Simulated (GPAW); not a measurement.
# SnS₂: absorption of a single sheet

A sheet of SnS₂, a = 3.784 Å in the plane. Its cell was built from a single layer of GeS₂, with all Ge replaced by Sn. The response was computed with PBE in GPAW, with local fields in the random-phase approximation (RPA), on a mesh of 15 × 15 × 1 k-points, with Lorentzian lines of 0.20 eV full width, widened afterwards by a Gaussian of 0.33 eV to dampen the ripples of the k-mesh. The curve is for a free sheet in a vacuum, with light falling on it at a right angle.

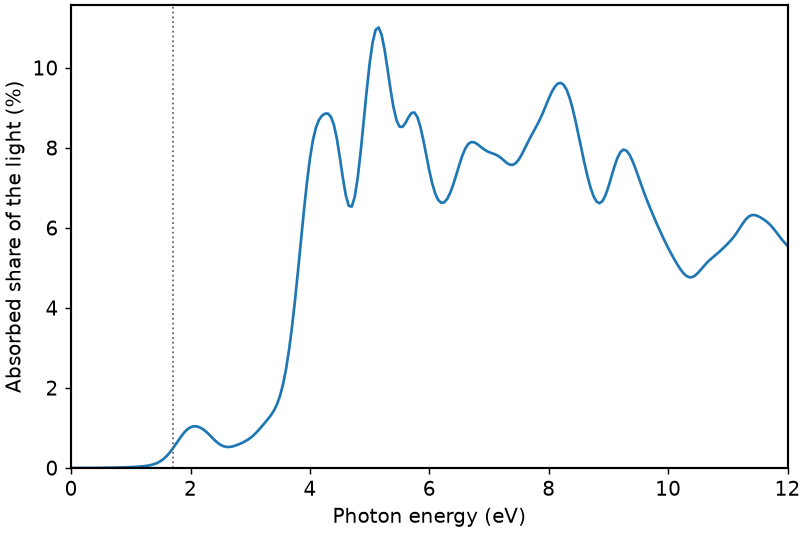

The dotted line marks the smallest vertical gap on the mesh, 1.70 eV. In the range drawn absorption is strongest at 5.2 eV, where the sheet takes up 11.0 % of the light. At 3 eV it absorbs 0.7 %.

Weak waves in the curves can still stem from the k-mesh. The attraction between electron and hole, which binds excitons especially strongly in sheets, is left out. The smallest gap of all, 1.43 eV on the mesh, is indirect; the weak absorption that sets in there needs phonons and is missing here. PBE as a rule gives too small a gap, which the missing attraction, strong in sheets, offsets in part. Spin–orbit coupling, sizeable for Sn, isn't included. Whether the sheet is stable in this form isn't tested.

Wall times in the study that this comes from, which may hold more runs than are used here (GPAW, PBE, SnS2, 3 atoms, cutoff 500 eV), all on 1 thread of Arm Neoverse V1, shared host:

| run | k-mesh | local-field cutoff | wall time |
| --- | --- | --- | --- |
| SCF | 6×6×1 | – | 25 s |
| states at fixed density | 15×15×1 | – | 8.9 min |
| dielectric function | 15×15×1 | 60 eV | 94 s |

Each time is that of one step. Some steps read the files of earlier runs, which need not all be listed here.
